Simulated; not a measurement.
# Run report: Sn, single-point calculation

- system: Sn (2 atoms in the cell)
- method: DFT PBE+D3(BJ), scalar-relativistic, plane waves, PAW, no spin polarisation

The structure derives from an entry of the Crystallography Open Database. Figures and captions count atoms from 1; the log counts them from 0 in places.

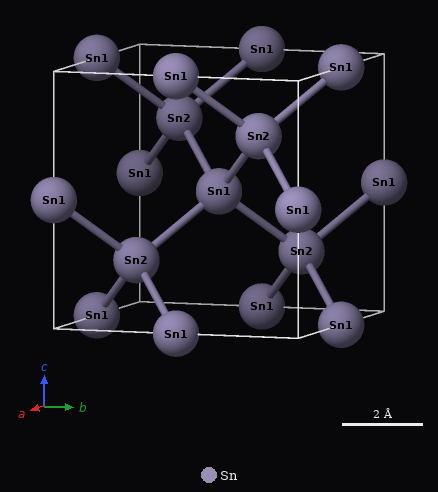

*The input geometry (ball-and-stick view of the cell 4 times as large as that of the calculation, set on its symmetry axes, seen slightly off an axis; atoms are numbered from 1 in the order of the input). An atom can appear more than once, as a periodic image.*

### The input
```yaml
crystal:
  lattice:
    - [0.0, 3.2456, 3.2456]
    - [3.2456, 0.0, 3.2456]
    - [3.2456, 3.2456, 0.0]
  atoms:
    - { symbol: Sn, position: [0.5, 0.5, 0.5] }
    - { symbol: Sn, position: [0.75, 0.75, 0.75] }
basis:
  ecutwfc: 420
kpoints:
  mp_grid: { grid: [6, 6, 6] }
hamiltonian:
  xc: pbe
  dispersion: d3bj
scf:
  occupations: { method: gaussian, width: 0.1 }
output:
  forces: true
  stress: true
  eigenvalues: true
```

Launched with:
```bash
dft run input.yaml --threads 4 --pin off --max-ram 10240MiB --backend cpu --events-out ev --progress --plain --runs-dir out
```

### What the program printed
```
Engine: dft, aarch64-unknown-linux-gnu
Pseudopotentials: kind: paw
Pseudopotential: Sn, paw, valence charge 14, recommended cutoff 420 eV (normal), Sn.paw
Functional definition: PBE
  parameter kappa = 0.804
  parameter beta = 0.06672455060314922
  exchange = pbe_x(kappa = kappa, mu = beta*pi^2/3)
  correlation = pbe_c(beta = beta)
Crystal: 2 atoms, lattice volume = 68.378 Å³
Basis set: ecut = 420 eV, 1363 PW (Γ), exchange–correlation on 64×64×64 points (8 copies of the dense FFT grid, shifted against one another)
Bands: 18, of which v1, the nominal top of the filled ones, is band 14 counted from 1 (13 counted from 0)
Symmetry: 48 space group operations
Space group: Fd-3m (ITA 227), of the structure as read, at distance tolerance 4.1e-5 Å
k-points: 16 of 216
Non-local potential: Sn, projectors of the file, l = 0: 2, l = 1: 2, l = 2: 2, l = 3: 2
PAW form: soft (Blöchl's): semilocal exchange-correlation on the pseudo side does not see the compensation charge
PAW one-centre angular grid: Sn, 590 points (default); XC on 64 Gauss nodes
Initial density: superposition of atomic densities (neutral atoms: chi_scale 0, normalization atom), corrected by the library's trained network
Initial wavefunctions: pseudopotential atomic-orbital guess
Functional: x = pbe(κ = 0.804, μ = 0.2195149727645171), c = pbe(β = 0.06672455060314922)
SCF iter   1: F=—  HF=-12048.956934 eV  |F-HF|=—  |Δ(HF+E_count)|=         —  Δρ=6.53e-4  dr2=2.13e-4  ethr=1.77e-3  ⟨swp⟩=5.8  Hψ=1505  notcnv=0
preconditioner: auto → none  [insulator: Δε(μ)=0.355 eV  Ē_g=20.147 eV  σ=0.100 eV  W_gap=0.57  n_scr=14 (ndim 8)  ℏωp=23.8 eV  f_vac=0.094  D(μ)=0.28/eV (n_scr^D=0)  ε∞_Penn≈2.4]
SCF iter   2: F=—  HF=-12048.956010 eV  |F-HF|=—  |Δ(HF+E_count)|=   9.24e-4  Δρ=3.97e-4  dr2=1.26e-4  ethr=7.61e-7  ⟨swp⟩=2.1  Hψ=644  notcnv=0
SCF iter   3: F=—  HF=-12048.956071 eV  |F-HF|=—  |Δ(HF+E_count)|=   6.05e-5  Δρ=1.32e-4  dr2=9.77e-6  ethr=4.51e-7  ⟨swp⟩=2.0  Hψ=511  notcnv=0
SCF iter   4: F=—  HF=-12048.956119 eV  |F-HF|=—  |Δ(HF+E_count)|=   4.78e-5  Δρ=5.98e-5  dr2=1.81e-6  ethr=3.49e-8  ⟨swp⟩=2.7  Hψ=471  notcnv=0
SCF iter   5: F=—  HF=-12048.956124 eV  |F-HF|=—  |Δ(HF+E_count)|=   5.63e-6  Δρ=2.44e-5  dr2=2.95e-7  ethr=6.46e-9  ⟨swp⟩=3.1  Hψ=527  notcnv=0
SCF iter   6: F=-12048.956124 eV  HF=-12048.956124 eV  |F-HF|=1.73e-8  |Δ(HF+E_count)|=   2.66e-8  Δρ=5.82e-6  dr2=1.57e-8  ethr=3.57e-10  ⟨swp⟩=6.1  Hψ=1389  notcnv=0
SCF 1 converged in 6 iterations: F = -12048.956124 eV  dr2 = 1.57e-8
  greatest PAW one-centre occupation: 0.990 electrons in one spin orbital (limit 2), on the Sn atom at site 1 (counted from 0), in its partial waves of l = 2
SCF converged after 6 iterations
Free energy (F): -12048.956124 eV
Harris-Foulkes:  -12048.956124 eV  (|F-HF|=1.73e-8)
Internal energy: -12048.954750 eV  (E = F + TS)
E sigma→0 (E₀):  -12048.955437 eV
Entropy (-TS):   -0.001374 eV (-0.687 meV/atom)
Fermi energy:    7.808333 eV
--- Per-component energies (eV) ---
  E_band       = -247.931862
  E_kinetic    = 375.082852
  E_local      = -2302.593953  (includes V_loc(G=0)·N_el)
  E_nonlocal   = -63.849415
  E_hartree    = 1325.430050
  E_xc         = -764.179039
  E_vxc        = -191.198191  (∫ρ·V_xc dr)
  E_paw        = -8276.087093  (= ΣΔE_a)
  E_vpaw       = -716.225386  (= ΣTr[D̂ρ^β])
  E_aug_tail   = -0.000001  (compensation charges beyond the density's cutoff)
  E_ewald      = -2342.143901
  E_disp       = -0.614251  (pairwise vdW)
  E_smearing   = -0.001374  (= −TS)
  E_closure    = 0.000000  (closes the sum)
  Σ components = -12048.956124   (vs F -12048.956124, Δ=0.00e0)
--- Forces (eV/Å), atoms counted from 1 ---
  atom   1  Sn    -0.00000000     0.00000000     0.00000000
  atom   2  Sn    -0.00000000     0.00000000     0.00000000
  max |Σ_I F_I| component: 3.70e-17 eV/Å
--- Stress (GPa, compression-positive) ---
        1.702297       0.000000       0.000000
       -0.000000       1.702297       0.000000
       -0.000000       0.000000       1.702297
  P = ⅓ Tr σ = 1.7023 GPa (17.023 kbar)
--- Band table (eV; the first three rows and the last of 16) ---
  k-point 0: bands = ["-13.8551", "-13.8551", "-13.8551", "-13.7959", "-13.7959", "-13.4866", "-13.4866", "-13.4866", "-13.4780", "-13.4780", "-2.7733", "7.1878", "7.9121", "7.9121", "7.9121", "9.9847", "9.9847", "9.9847"]
  k-point 1: bands = ["-13.8713", "-13.8713", "-13.8486", "-13.7722", "-13.7722", "-13.5170", "-13.5170", "-13.4947", "-13.4521", "-13.4521", "-2.5067", "5.0232", "7.4690", "7.4690", "8.3830", "10.5498", "10.5498", "11.1820"]
  k-point 2: bands = ["-13.8869", "-13.8869", "-13.8352", "-13.7441", "-13.7441", "-13.5404", "-13.5404", "-13.5115", "-13.4353", "-13.4353", "-1.7745", "2.7123", "6.9152", "6.9152", "7.9907", "11.0385", "11.0385", "13.4712"]
  k-point 15: bands = ["-13.9201", "-13.9201", "-13.7316", "-13.7316", "-13.6392", "-13.6392", "-13.5875", "-13.5875", "-13.3967", "-13.3967", "0.3631", "0.3631", "4.9120", "4.9120", "10.1185", "10.1185", "13.1881", "13.1881"]
```

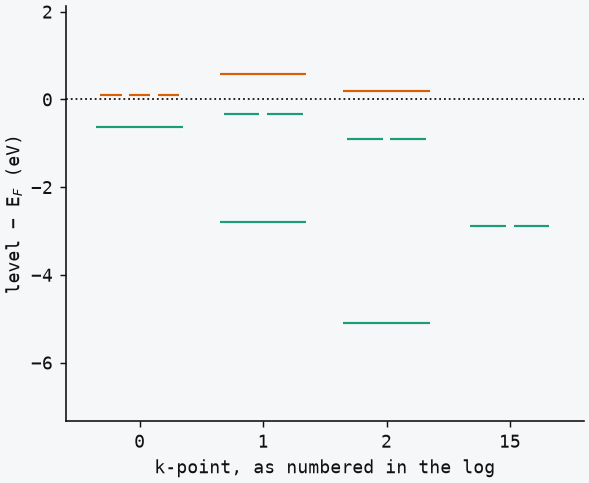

*Kohn–Sham levels near the Fermi level (dotted) at the few k-points that the log prints; levels within 0.02 eV of each other stand side by side.*

The system is metallic on the full mesh.

### Results in brief

- outcome: converged
- space group (tolerance 0.01 Å): Fd-3m (227)
- electrons treated: 28
- free energy: −12048.9561 eV
- Fermi energy: 7.808 eV
- gap on the k-point mesh: none (metallic)
- pressure: 1.70 GPa
- largest force (length of the vector): under 0.001 eV/Å
- hardware: 4 threads of Arm Neoverse V1, 24 GiB of memory available, shared host
- wall time: 0.51 s (CPU time 1.5 s)
- peak memory: 0.32 GiB
